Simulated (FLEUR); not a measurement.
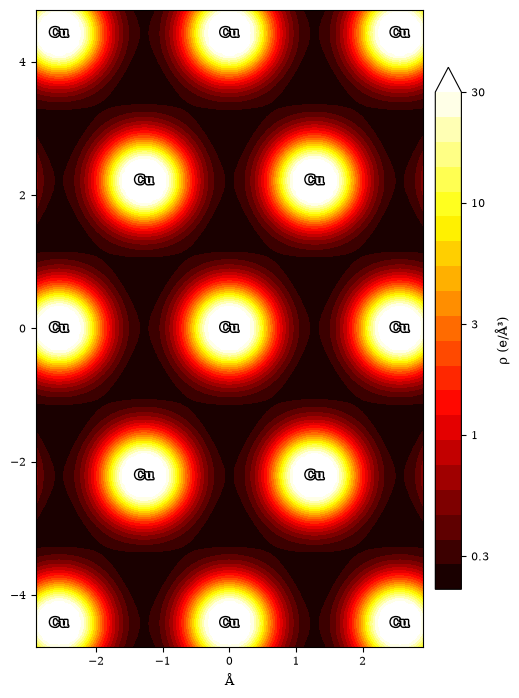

*Cu. Electron density on the (111) plane of the conventional cell.*

Space group Fm-3m.

Level of theory: FLEUR, Kohn-Sham DFT of a periodic cell, LDA, all-electron.

```
CELL_PARAMETERS angstrom
3.61500 0.00000 0.00000
0.00000 3.61500 0.00000
0.00000 0.00000 3.61500
ATOMIC_POSITIONS crystal
Cu 0.00000 0.00000 0.00000
Cu 0.50000 0.50000 0.00000
Cu 0.50000 0.00000 0.50000
Cu 0.00000 0.50000 0.50000
```

Q: What does the map show?

A:
- The section cuts through Cu sites.
- Cu–Cu (2.56 Å): ρ is about 0.27 e/Å³ halfway.
- Between the atoms the lowest density in this plane is 0.22 e/Å³.

Run time: the LDA band structure behind this took 7.4 s of wall time on one thread of Intel Xeon 6975P-C (Granite Rapids). The host was shared with other jobs.
